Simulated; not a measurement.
# ZnO (P6_3mc): Be_Zn, q = +1

How does the lattice of ZnO (P6_3mc) respond to Be_Zn at charge +1, and which states lie at the filling edge? The model is a cell of 72 host atoms with 1 Zn taken out and 1 Be put in.

Program: an electronic-structure code. Level of theory: plane-wave PAW DFT, r2SCAN; relaxation and single points of a defect supercell at fixed charge in a uniform background. Results are calculated unless marked as measured.

## Step 1: Set-up

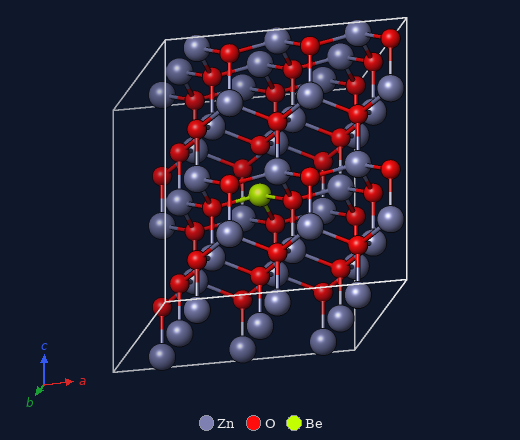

The starting structure, seen from a free direction (zinc blue, oxygen red, beryllium green). Some periodic images of atoms are drawn too.

The cell holds 72 atoms: 35 Zn, 36 O and 1 Be. Cell: a = 9.705 Å, b = 9.705 Å, c = 10.424 Å, α = 90.0°, β = 90.0°, γ = 120.0°. It derives from ZnO (space group P6_3mc). Nearest the centre at fractional (0.444, 0.556, 0.500): Be38 at 0.00 Å, O11 at 1.97 Å, O43 at 1.97 Å, O35 at 1.97 Å, O40 at 1.98 Å, Zn9 at 3.21 Å, Zn41 at 3.21 Å, Zn13 at 3.21 Å. The cell carries charge +1.

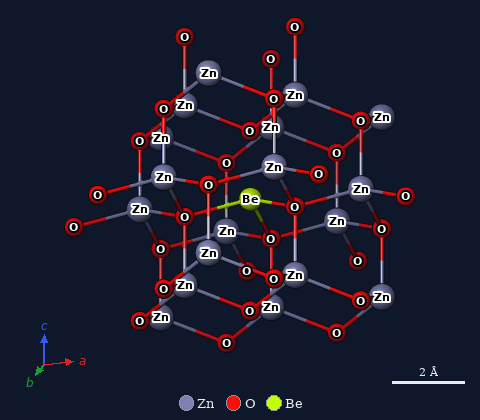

The atoms within 5 Å of the centre.

Structure file:

```xyz
72
Lattice="9.7047 0.0000 0.0000 -4.8523 8.4045 0.0000 0.0000 0.0000 10.4244" Properties=species:S:1:pos:R:3 pbc="T T T"
Zn    1.6174    0.9338    2.6083
Zn    0.0000    1.8677    0.0022
O     1.6174    0.9338    4.5862
O     0.0000    1.8677    1.9801
Zn    1.6174    0.9338    7.8205
Zn    0.0000    1.8677    5.2144
O     1.6174    0.9338    9.7984
O     0.0000    1.8677    7.1923
Zn    0.0000    3.7353    2.6083
Zn   -1.6174    4.6692    0.0022
O     0.0000    3.7353    4.5862
O    -1.6174    4.6692    1.9801
Zn    0.0000    3.7353    7.8205
Zn   -1.6174    4.6692    5.2144
O     0.0000    3.7353    9.7984
O    -1.6174    4.6692    7.1923
Zn   -1.6174    6.5368    2.6083
Zn   -3.2349    7.4707    0.0022
O    -1.6174    6.5368    4.5862
O    -3.2349    7.4707    1.9801
Zn   -1.6174    6.5368    7.8205
Zn   -3.2349    7.4707    5.2144
O    -1.6174    6.5368    9.7984
O    -3.2349    7.4707    7.1923
Zn    4.8523    0.9338    2.6083
Zn    3.2349    1.8677    0.0022
O     4.8523    0.9338    4.5862
O     3.2349    1.8677    1.9801
Zn    4.8523    0.9338    7.8205
Zn    3.2349    1.8677    5.2144
O     4.8523    0.9338    9.7984
O     3.2349    1.8677    7.1923
Zn    3.2349    3.7353    2.6083
Zn    1.6174    4.6692    0.0022
O     3.2349    3.7353    4.5862
O     1.6174    4.6692    1.9801
Zn    3.2349    3.7353    7.8205
Be    1.6174    4.6692    5.2144
O     3.2349    3.7353    9.7984
O     1.6174    4.6692    7.1923
Zn    1.6174    6.5368    2.6083
Zn    0.0000    7.4707    0.0022
O     1.6174    6.5368    4.5862
O     0.0000    7.4707    1.9801
Zn    1.6174    6.5368    7.8205
Zn    0.0000    7.4707    5.2144
O     1.6174    6.5368    9.7984
O     0.0000    7.4707    7.1923
Zn    8.0872    0.9338    2.6083
Zn    6.4698    1.8677    0.0022
O     8.0872    0.9338    4.5862
O     6.4698    1.8677    1.9801
Zn    8.0872    0.9338    7.8205
Zn    6.4698    1.8677    5.2144
O     8.0872    0.9338    9.7984
O     6.4698    1.8677    7.1923
Zn    6.4698    3.7353    2.6083
Zn    4.8523    4.6692    0.0022
O     6.4698    3.7353    4.5862
O     4.8523    4.6692    1.9801
Zn    6.4698    3.7353    7.8205
Zn    4.8523    4.6692    5.2144
O     6.4698    3.7353    9.7984
O     4.8523    4.6692    7.1923
Zn    4.8523    6.5368    2.6083
Zn    3.2349    7.4707    0.0022
O     4.8523    6.5368    4.5862
O     3.2349    7.4707    1.9801
Zn    4.8523    6.5368    7.8205
Zn    3.2349    7.4707    5.2144
O     4.8523    6.5368    9.7984
O     3.2349    7.4707    7.1923
```

Screening for the image-charge correction: ε∞ = (5.30, 5.30, 5.34), ε0 = (10.07, 10.07, 10.93), from a response run on this crystal (DFPT, PBEsol) at that run's own cell.

The cell's shortest repeat is 9.7 Å.

The run is spin-polarised, with the moment locked to 1 μB.

## Step 2: Relaxing the atoms, r2SCAN

Random displacements of about 0.05 Å break the site symmetry at the start, so that the relaxation can reach a distorted minimum if there is one. Forces are taken at one point at (¼, ¼, ¼). The cell holds 1 electron fewer than the neutral one, with a uniform background that keeps it neutral on the whole. The electron count is odd, so at least one spin is unpaired; this run locks the moment at 1 μB.

The input, qp1_M1.relax/input.yaml:

```yaml
crystal:
  lattice:
    - [3.23489549, 0.0, 0.0]
    - [-1.61744775, 2.80150168, 0.0]
    - [0.0, 0.0, 5.2122085]
  atoms:
    - { symbol: Zn, position: [0.66666667, 0.33333333, 0.50041752] }
    - { symbol: Zn, position: [0.33333333, 0.66666667, 0.00041752] }
    - { symbol: O, position: [0.66666667, 0.33333333, 0.87989248] }
    - { symbol: O, position: [0.33333333, 0.66666667, 0.37989248] }
  supercell: [3, 3, 2]
  defects: [{ substitution: { at: 37, symbol: Be } }]
total_charge: 1
basis:
  ecutwfc: 500
  xc_grid: 2
hamiltonian:
  xc: r2scan
  pseudopotentials: { kind: paw, paw: { folder: soft_1 } }
kpoints:
  mp_grid: { grid: [1, 1, 1], shift: [0.25, 0.25, 0.25] }
magnetization:
  spin_polarized: true
  initial_magnetization: 1
  spin_locking: { lock_magnetization: hard }
scf:
  occupations: { method: fixed }
  max_iter: 60
output:
  forces: true
  charged_corrections: { epsilon: [5.3, 5.3, 5.34], static_epsilon: [10.07, 10.07, 10.93] }
relax:
  f_tol: 0.02
  max_steps: 80
  random_displacement: { amplitude: 0.05, seed: 8270 }
checkpoint:
  write: "../qp1_M1.relax.run"
  compress: false
  write_wavefunctions: true
  write_every: 100000
```

Run with:

```
$ dft run input.yaml --threads 4 --pin off --max-ram 15073MiB --backend cpu --events-out ev --progress --plain --runs-dir out
```

Numbers of over 12 decimals in the logs are rounded to 6 here.

The log of the run:

```text
[... repeated set-up lines and file paths are left out, and long positions are rounded to six places ...]
Warning: This run holds its total moment fixed (magnetization.spin_locking.lock_magnetization: hard) and mixes its density by anderson or broyden (scf.mixing.algorithm, typed or taken by auto). [...]
Engine: dft, aarch64-unknown-linux-gnu
Pseudopotentials: kind: paw
Pseudopotential: Zn, paw, valence charge 12, recommended cutoff 500 eV (meta_gga), soft_1/Zn.paw
Pseudopotential: O, paw, valence charge 6, recommended cutoff 500 eV (meta_gga), soft_1/O.paw
Pseudopotential: Be, paw, valence charge 2, recommended cutoff 500 eV (meta_gga), soft_1/Be.paw
Functional definition: r2SCAN
  parameter k0 = 0.174
  parameter k1 = 0.065
  parameter a1 = 4.9479
  exchange = r2scan_x(k0 = k0, k1 = k1, a1 = a1)
  correlation = r2scan_c
Crystal: 72 atoms, lattice volume = 850.248 Å³
Basis set: ecut = 500 eV, 21561 PW (Γ), exchange–correlation on 144×144×160 points (8 copies of the dense FFT grid, shifted against one another)
Bands: 391, of which v1, the nominal top of the filled ones, is band 319 counted from 1 (318 counted from 0)
Symmetry: 1 space group operations
k-points: 1
Non-local potential: Zn, projectors of the file, l = 0: 2, l = 1: 2, l = 2: 3, l = 3: 1
Non-local potential: O, projectors of the file, l = 0: 2, l = 1: 2, l = 2: 1
Non-local potential: Be, projectors of the file, l = 0: 2, l = 1: 2, l = 2: 1
PAW form: soft (Blöchl's): semilocal exchange-correlation on the pseudo side does not see the compensation charge
PAW frozen core: Zn, regenerated for the run's functional (the file was generated under x = pbe(κ = 0.804, μ = 0.219515), c = pbe(β = 0.066725))
PAW frozen core: O, regenerated for the run's functional (the file was generated under x = pbe(κ = 0.804, μ = 0.219515), c = pbe(β = 0.066725))
PAW frozen core: Be, regenerated for the run's functional (the file was generated under x = pbe(κ = 0.804, μ = 0.219515), c = pbe(β = 0.066725))
PAW one-centre angular grid: Zn, 590 points (default); XC on 160 Gauss nodes
PAW one-centre angular grid: O, 302 points (default); XC on 160 Gauss nodes
PAW one-centre angular grid: Be, 302 points (default); XC on 224 Gauss nodes
Initial density: superposition of atomic densities (chi_scale 0.1, normalization cell, long waves kept (reshape's long-wave potential 0.26 eV rms))
Starting moments: Σ|m| = 1 μB on 72 of 72 sites
Initial wavefunctions: pseudopotential atomic-orbital guess
Functional: x = r2scan, c = r2scan; τ floored in thin density (d = 2e-4 eV/Å³)
SCF iter   1: F=—  HF=-137013.494524 eV  |F-HF|=—  |Δ(HF+E_count)|=         —  Δρ=6.68e-2 (↑6.48e-2 ↓6.68e-2)  dr2=8.01e1  dr2_τ=3.89e-1  dr2_m=7.14e-2  M=1.000 μB ∫|m|=1.065 μB  β_m=1.20  ethr=3.10e-3  ⟨swp⟩=4.0  Hψ=2852  notcnv=0  defer=138
preconditioner: auto → Resta (q_TF=auto, 2.600 Å⁻¹)  ε∞=5.6  [insulator: Δε(μ)=0.029 eV  Ē_g=14.947 eV  n_scr=242 (ndim 8)  ℏωp=32.1 eV  f_vac=0.000  ε∞_Penn≈5.6]
spin=Collinear: Resta preconditioning applied to the charge; magnetization (m = ρ↑ − ρ↓) channel mixes plain (no charge-response kernel on spin).
SCF iter   2: F=—  HF=-136995.180739 eV  |F-HF|=—  |Δ(HF+E_count)|=    1.83e1  Δρ=3.50e-2 (↑3.50e-2 ↓3.41e-2)  dr2=2.53e1  dr2_τ=9.36e-2  dr2_m=2.60e-2  M=1.000 μB ∫|m|=1.197 μB  β_m=1.20  ethr=3.10e-3  ⟨swp⟩=2.0  Hψ=1424  notcnv=0  defer=138  κ⁻¹=1.0e0(r=1)
SCF iter   3: F=—  HF=-136991.768160 eV  |F-HF|=—  |Δ(HF+E_count)|=    3.41e0  Δρ=9.27e-3 (↑9.18e-3 ↓9.27e-3)  dr2=2.94e0  dr2_τ=1.78e-2  dr2_m=1.47e-2  M=1.000 μB ∫|m|=1.264 μB  β_m=1.20  ethr=3.10e-3  ⟨swp⟩=2.5  Hψ=1361  notcnv=0  defer=139  κ⁻¹=2.5e-2(r=2)
SCF iter   4: F=—  HF=-136991.289941 eV  |F-HF|=—  |Δ(HF+E_count)|=   4.78e-1  Δρ=5.30e-3 (↑5.27e-3 ↓5.30e-3)  dr2=8.22e-1  dr2_τ=8.64e-3  dr2_m=4.58e-3  M=1.000 μB ∫|m|=1.230 μB  β_m=1.20  ethr=4.61e-4  ⟨swp⟩=2.0  Hψ=1322  notcnv=0  defer=141  κ⁻¹=1.4e-2(r=3)
SCF iter   5: F=—  HF=-136991.715849 eV  |F-HF|=—  |Δ(HF+E_count)|=   4.26e-1  Δρ=4.00e-3 (↑4.00e-3 ↓3.97e-3)  dr2=2.31e-1  dr2_τ=2.06e-3  dr2_m=3.18e-4  M=1.000 μB ∫|m|=1.242 μB  β_m=1.20  ethr=1.29e-4  ⟨swp⟩=2.0  Hψ=1227  notcnv=0  defer=141  κ⁻¹=1.2e-3(r=4)
SCF iter   6: F=—  HF=-136991.860358 eV  |F-HF|=—  |Δ(HF+E_count)|=   1.45e-1  Δρ=1.84e-3 (↑1.64e-3 ↓1.84e-3)  dr2=5.40e-2  dr2_τ=4.55e-4  dr2_m=8.99e-4  M=1.000 μB ∫|m|=1.247 μB  β_m=1.20  ethr=3.63e-5  ⟨swp⟩=2.5  Hψ=1220  notcnv=0  defer=141  κ⁻¹=5.9e-4(r=5)
SCF iter   7: F=—  HF=-136991.844008 eV  |F-HF|=—  |Δ(HF+E_count)|=   1.64e-2  Δρ=6.06e-4 (↑6.06e-4 ↓6.01e-4)  dr2=7.66e-3  dr2_τ=7.21e-5  dr2_m=3.26e-5  M=1.000 μB ∫|m|=1.244 μB  β_m=1.20  ethr=8.48e-6  ⟨swp⟩=3.0  Hψ=1211  notcnv=0  defer=141  κ⁻¹=9.7e-5(r=6)
SCF iter   8: F=—  HF=-136991.838495 eV  |F-HF|=—  |Δ(HF+E_count)|=   5.51e-3  Δρ=3.81e-4 (↑3.81e-4 ↓3.78e-4)  dr2=1.76e-3  dr2_τ=2.16e-5  dr2_m=5.65e-6  M=1.000 μB ∫|m|=1.244 μB  β_m=1.20  ethr=1.20e-6  ⟨swp⟩=2.0  Hψ=1352  notcnv=0  defer=141  κ⁻¹=1.3e-5(r=7)
SCF iter   9: F=—  HF=-136991.846576 eV  |F-HF|=—  |Δ(HF+E_count)|=   8.08e-3  Δρ=3.51e-4 (↑3.26e-4 ↓3.51e-4)  dr2=1.32e-3  dr2_τ=7.08e-6  dr2_m=9.42e-6  M=1.000 μB ∫|m|=1.244 μB  β_m=1.20  ethr=2.76e-7  ⟨swp⟩=2.0  Hψ=1274  notcnv=0  defer=141  κ⁻¹=6.7e-6(r=8)
SCF iter  10: F=—  HF=-136991.849366 eV  |F-HF|=—  |Δ(HF+E_count)|=   2.79e-3  Δρ=2.08e-4 (↑2.01e-4 ↓2.08e-4)  dr2=7.53e-4  dr2_τ=2.24e-6  dr2_m=1.60e-6  M=1.000 μB ∫|m|=1.244 μB  β_m=1.20  ethr=2.08e-7  ⟨swp⟩=2.0  Hψ=1203  notcnv=0  defer=141  κ⁻¹=1.9e-6(r=8)
SCF iter  11: F=—  HF=-136991.848968 eV  |F-HF|=—  |Δ(HF+E_count)|=   3.97e-4  Δρ=1.13e-4 (↑1.07e-4 ↓1.13e-4)  dr2=2.62e-4  dr2_τ=8.69e-7  dr2_m=5.76e-7  M=1.000 μB ∫|m|=1.244 μB  β_m=1.20  ethr=1.18e-7  ⟨swp⟩=1.0  Hψ=650  notcnv=0  defer=141  κ⁻¹=8.7e-6(r=8)
SCF iter  12: F=—  HF=-136991.848743 eV  |F-HF|=—  |Δ(HF+E_count)|=   2.26e-4  Δρ=3.30e-5 (↑3.30e-5 ↓3.29e-5)  dr2=2.41e-5  dr2_τ=3.48e-7  dr2_m=4.85e-8  M=1.000 μB ∫|m|=1.244 μB  β_m=1.20  ethr=4.11e-8  ⟨swp⟩=2.0  Hψ=1096  notcnv=0  defer=141  κ⁻¹=5.1e-6(r=8)
SCF iter  13: F=—  HF=-136991.848751 eV  |F-HF|=—  |Δ(HF+E_count)|=   7.82e-6  Δρ=1.57e-5 (↑1.48e-5 ↓1.57e-5)  dr2=3.92e-6  dr2_τ=6.00e-8  dr2_m=9.21e-8  M=1.000 μB ∫|m|=1.244 μB  β_m=1.20  ethr=1.57e-9  ⟨swp⟩=3.0  Hψ=2064  notcnv=0  κ⁻¹=1.4e-5(r=8)
SCF iter  14: F=-136991.848754 eV  HF=-136991.848754 eV  |F-HF|=4.42e-7  |Δ(HF+E_count)|=   3.28e-6  Δρ=5.05e-6 (↑4.97e-6 ↓5.05e-6)  dr2=5.18e-7  dr2_τ=1.10e-8  dr2_m=3.84e-9  M=1.000 μB ∫|m|=1.244 μB  ethr=6.16e-10  ⟨swp⟩=3.0  Hψ=1991  notcnv=0
SCF 1 converged in 14 iterations: F = -136991.848754 eV  dr2 = 5.18e-7
[...]
relax step   4: F+E_penalty+E_count = -136994.31742657 eV  Δ(F+E_penalty+E_count) = -1.778e-2 eV  max|allowed force component| = 8.217e-2 eV/Å  Δτ_max = 0.0304 Å  (8 SCF iters, dr2 threshold 5.55e-6 eV, accepted)
relax step   5: F+E_penalty+E_count = -136994.31751195 eV  Δ(F+E_penalty+E_count) = -8.538e-5 eV  max|allowed force component| = 1.745e-1 eV/Å  Δτ_max = 0.0284 Å  (8 SCF iters, dr2 threshold 4.22e-7 eV, accepted)
relax step   6: F+E_penalty+E_count = -136994.31987500 eV  Δ(F+E_penalty+E_count) = -2.363e-3 eV  max|allowed force component| = 1.896e-2 eV/Å  Δτ_max = 0.0229 Å  (7 SCF iters, dr2 threshold 2.31e-6 eV, accepted)
iter 1 solved again at ethr=3.66e-11 eV; its pass at ethr=3.10e-3 eV (dr2=2.33e-7 eV) is discarded
SCF iter   1: F=—  HF=-136994.319875 eV  |F-HF|=—  |Δ(HF+E_count)|=         —  Δρ=2.81e-6 (↑2.81e-6 ↓2.80e-6)  dr2=2.33e-7  dr2_τ=2.15e-9  dr2_m=4.65e-9  M=1.000 μB ∫|m|=1.248 μB  β_m=1.20  ethr=3.66e-11  ⟨swp⟩=1.0  Hψ=1972  notcnv=0  defer=132
SCF iter   2: F=—  HF=-136994.319875 eV  |F-HF|=—  |Δ(HF+E_count)|=   4.75e-8  Δρ=2.00e-6 (↑2.00e-6 ↓1.98e-6)  dr2=1.40e-7  dr2_τ=7.49e-10  dr2_m=1.56e-10  M=1.000 μB ∫|m|=1.248 μB  β_m=1.20  ethr=3.66e-11  ⟨swp⟩=1.0  Hψ=650  notcnv=0  defer=132  κ⁻¹=1.0e0(r=1)
SCF iter   3: F=-136994.319875 eV  HF=-136994.319875 eV  |F-HF|=2.04e-9  |Δ(HF+E_count)|=   4.87e-8  Δρ=9.64e-7 (↑9.43e-7 ↓9.64e-7)  dr2=4.31e-8  dr2_τ=2.25e-10  dr2_m=5.58e-10  M=1.000 μB ∫|m|=1.248 μB  ethr=1.57e-11  ⟨swp⟩=3.0  Hψ=1998  notcnv=0
SCF 7 converged in 3 iterations: F = -136994.319875 eV  dr2 = 4.31e-8
relax step   7: F+E_penalty+E_count = -136994.31987506 eV  Δ(F+E_penalty+E_count) = -5.492e-8 eV  max|allowed force component| = 1.898e-2 eV/Å  Δτ_max = 0.0000 Å  (3 SCF iters, accepted)
NSCF: frozen V_eff on 1 k-points
the band table was solved once a step of the walk had ended and its energy, with any forces and stress, was formed, with the checks that follow a solve (3069 applications of the Hamiltonian). They found nothing against the state; [...]
iter 1 solved again at ethr=6.77e-12 eV; its pass at ethr=3.10e-3 eV (dr2=4.31e-8 eV) is discarded
SCF iter   1: F=—  HF=-136994.319875 eV  |F-HF|=—  |Δ(HF+E_count)|=         —  Δρ=9.63e-7 (↑9.42e-7 ↓9.63e-7)  dr2=4.30e-8  dr2_τ=2.26e-10  dr2_m=5.57e-10  M=1.000 μB ∫|m|=1.248 μB  β_m=1.20  ethr=6.77e-12  ⟨swp⟩=1.0  Hψ=2172  notcnv=0
SCF iter   2: F=-136994.319875 eV  HF=-136994.319875 eV  |F-HF|=2.53e-9  |Δ(HF+E_count)|=   3.90e-9  Δρ=7.34e-7 (↑7.28e-7 ↓7.34e-7)  dr2=2.96e-8  dr2_τ=1.04e-10  dr2_m=2.57e-11  M=1.000 μB ∫|m|=1.248 μB  ethr=6.76e-12  ⟨swp⟩=2.0  Hψ=1427  notcnv=0
SCF 8 converged in 2 iterations: F = -136994.319875 eV  dr2 = 2.96e-8
NSCF: frozen V_eff on 1 k-points
the band table was solved once a step of the walk had ended and its energy, with any forces and stress, was formed, with the checks that follow a solve (2203 applications of the Hamiltonian). They found nothing against the state; [...]
SCF converged after 2 iterations
Stability not checked: this state was not tested for a lower state beside it, because the mixer in use, unlike msr1, does not test its closes by its own steps (another_mixer; see scf.mixing.algorithm and scf.lower_state_search)
Magnetization: 1.0000 μB (319.0000 up, 318.0000 down)
Absolute magnetization: 1.2522 μB (∫|ρ↑−ρ↓|, with the PAW one-centre terms)
Spin contamination: 0.0008 ħ² per cell (⟨S²⟩ above its minimum at these occupations)
Per-site moments (μB) at R_I (Å): [(0.00872435, 0.813233), (0.00958623, 0.814836), (0.021719, 0.812934), [... 69 left out ...]
Free energy (F): -136994.319875 eV
Harris-Foulkes:  -136994.319875 eV  (|F-HF|=2.53e-9)
Internal energy: -136994.319875 eV  (E = F + TS)
E sigma→0 (E₀):  -136994.319875 eV
Fermi energy:    6.433835 (↑ 6.433835, ↓ 6.420684) eV
--- Per-component energies (eV) ---
  E_band       = 714.234763
  E_kinetic    = 11180.616921
  E_local      = -78573.539737  (includes V_loc(G=0)·N_el)
  E_nonlocal   = 30965.816598
  E_hartree    = 29630.636686
  E_xc         = -4981.202301
  E_vxc        = -5438.802904  (∫ρ·V_xc dr)
  E_paw        = -73132.117066  (= ΣΔE_a)
  E_vpaw       = -17002.265377  (= ΣTr[D̂ρ^β])
  E_aug_tail   = 0.011842  (compensation charges beyond the density's cutoff)
  E_vtau       = 321.124561  (kinetic-family band-sum trace: ∫τ·v_τ [+ j·A + Jᵃ·Aᵃ] dr)
  E_ewald      = -52076.989320
  E_core_change = -7.553498  (= ΣΔE_core)
  E_smearing   = -0.000000  (= −TS)
  E_closure    = -0.000000  (closes the sum)
  E_deformation_potential = 14.014520  (in the stress; not in F)
  Σ components = -136994.319875   (vs F -136994.319875, Δ=0.00e0)
--- Forces (eV/Å), atoms counted from 1 ---
  atom   1  Zn     0.00414287     0.00157646     0.00090506
  atom   2  Zn     0.00066131     0.00187028    -0.00112835
  [... 6 atoms left out ...]
  atom   9  Zn     0.00063521     0.00304401     0.00070490
  [... 1 atom left out ...]
  atom  11  O      0.00437772     0.01363488    -0.00482342
  [... 1 atom left out ...]
  atom  13  Zn    -0.00207708     0.00769948     0.00258740
  [... 19 atoms left out ...]
  atom  33  Zn     0.00329743    -0.00234455     0.00861043
  [... 1 atom left out ...]
  atom  35  O      0.00012241    -0.00131700    -0.00407799
  [... 2 atoms left out ...]
  atom  38  Be     0.01352129    -0.00831384    -0.00611676
  [... 1 atom left out ...]
  atom  40  O      0.00361177     0.00028662     0.01912358
  atom  41  Zn    -0.00233559    -0.00192733    -0.00078611
  [... 1 atom left out ...]
  atom  43  O     -0.00977641    -0.01260724    -0.00205589
  [... 1 atom left out ...]
  atom  45  Zn    -0.00664218    -0.00269607     0.00249621
  [... 27 atoms left out ...]
  max |Σ_I F_I| component: 9.44e-3 eV/Å
--- Charged-cell corrections in eV (Makov–Payne, q = +1.000 e, ε = [10.070, 10.070, 10.930]) ---
  F (periodic)     = -136994.319875  (uncorrected; the corrections below are reported, never added to it)
  E_corr1          = +0.209311  (monopole, q²α_M/2ε̄L, of the cell on which ε is isotropic)
  F Makov-Payne    = -136994.110564  (F + E_corr1; no measured alignment; for a localised charge, not one spread in a band: unchecked)
  no potential alignment in this run, which stands beside a crystal: run the host's input off dft write-host-input, and read the two finished runs by dft place-levels (neither reads a slab, a wire or a sheet, whose cell leaves a vacuum)
--- Band table (eV) ---
  k-point 0 ↑: bands = ["-12.2522", "-12.1411", "-12.1103", "-12.0756", [... 383 left out ...] "17.6027", "17.6118", "17.6661", "17.6707"]
  k-point 0 ↓: bands = ["-12.2129", "-12.1009", "-12.0676", "-12.0341", [... 383 left out ...] "17.6049", "17.6152", "17.6677", "17.6726"]
--- Relaxed structure (7 steps of the walk, 7 accepted, 0 SCFs on fresh bases) ---
  F+E_penalty+E_count = -136994.31987506 eV   max|allowed force component| = 1.898e-2 eV/Å
  atoms:
    - { symbol: Zn, position: [0.221807, 0.111321, 0.249537] }
    - { symbol: Zn, position: [0.111621, 0.224853, 0.000572] }
    [... 6 atoms left out ...]
    - { symbol: Zn, position: [0.226951, 0.447039, 0.257319] }
    [... 1 atom left out ...]
    - { symbol: O, position: [0.249806, 0.458847, 0.448672] }
    [... 1 atom left out ...]
    - { symbol: Zn, position: [0.227038, 0.447097, 0.743154] }
    [... 19 atoms left out ...]
    - { symbol: Zn, position: [0.552281, 0.446946, 0.257476] }
    [... 1 atom left out ...]
    - { symbol: O, position: [0.540841, 0.458541, 0.448848] }
    [... 2 atoms left out ...]
    - { symbol: Be, position: [0.443929, 0.555485, 0.502363] }
    [... 1 atom left out ...]
    - { symbol: O, position: [0.443884, 0.555369, 0.665190] }
    - { symbol: Zn, position: [0.552268, 0.772345, 0.257295] }
    [... 1 atom left out ...]
    - { symbol: O, position: [0.540526, 0.749592, 0.448655] }
    [... 1 atom left out ...]
    - { symbol: Zn, position: [0.552132, 0.772109, 0.743166] }
    [... 27 atoms left out ...]
```

Run time: 8.6 min. Hardware: 4 threads of Arm Neoverse V1, shared host; peak memory 5 GiB.

(Part 1 of 2 ends here.)

[Logs are printed without paths, hosts, clocks, repeated set-up lines and the standing remarks that a program may print on its own settings, such as how far it seeks lower states.]

[Hosts, paths, dates, database ids (printed as entryN), source tags and the programs' standing remarks are cut or masked in the printed files.]

[A defect's name tells the site on which it was built; relaxed atoms can leave that site.]

[For some hosts the program warned that the k-mesh of the response run may be too coarse for force constants and the static dielectric constant; such warnings are not shown here.]
